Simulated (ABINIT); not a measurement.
# Bands of BaZrO₃ along high-symmetry lines

BaZrO₃, cubic, space group Pm3̄m (No. 221), a = 4.191 Å. The plot shows bands calculated in ABINIT with the PBE functional (a plane-wave cutoff of 980 eV). Dots are the computed points. Zero is the top of the valence band.

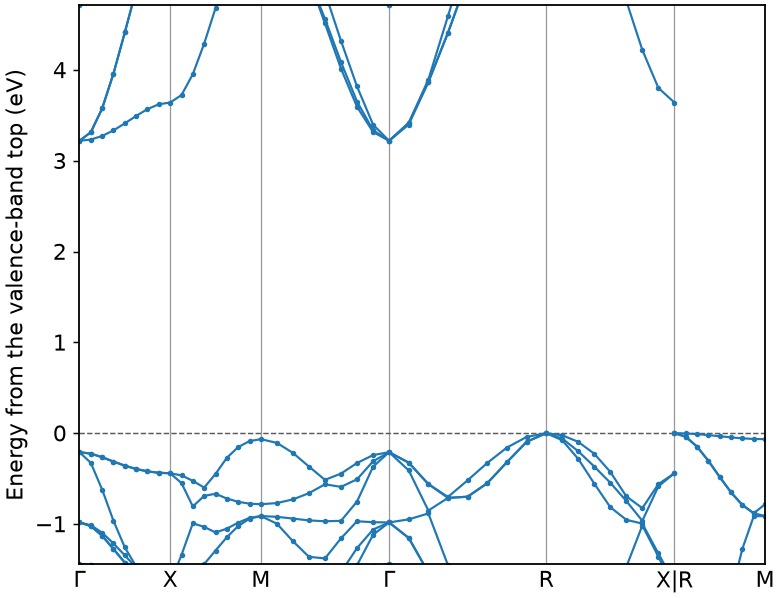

Along this path the valence-band top lies at R and the conduction-band bottom at Γ. That makes an indirect gap of 3.22 eV. Vertical transitions start at 3.43 eV, at Γ. Gaps from PBE tend to fall short of measured ones, often by a third or more. Spin–orbit coupling isn't included.

```
point  highest filled (eV)  lowest empty (eV)  difference (eV)
    Γ                −0.21               3.22             3.43
    X                −0.44               3.64             4.08
    M                −0.07               5.69             5.76
    R                 0.00               6.04             6.04
```

Some of these levels lie outside the frame of the plot.

Wall times in the study that this comes from, which may hold more runs than are used here (ABINIT, PBE, BaZrO3, 5 atoms, cutoff 36 Ha), all on 4 MPI ranks of Intel Xeon Platinum 8488C (Sapphire Rapids), shared host:

| run | k-mesh | wall time |
| --- | --- | --- |
| SCF | 6×6×6 | 29 s |
| bands | – | 40 s |

Each time is that of one step. Some steps read the files of earlier runs, which need not all be listed here.
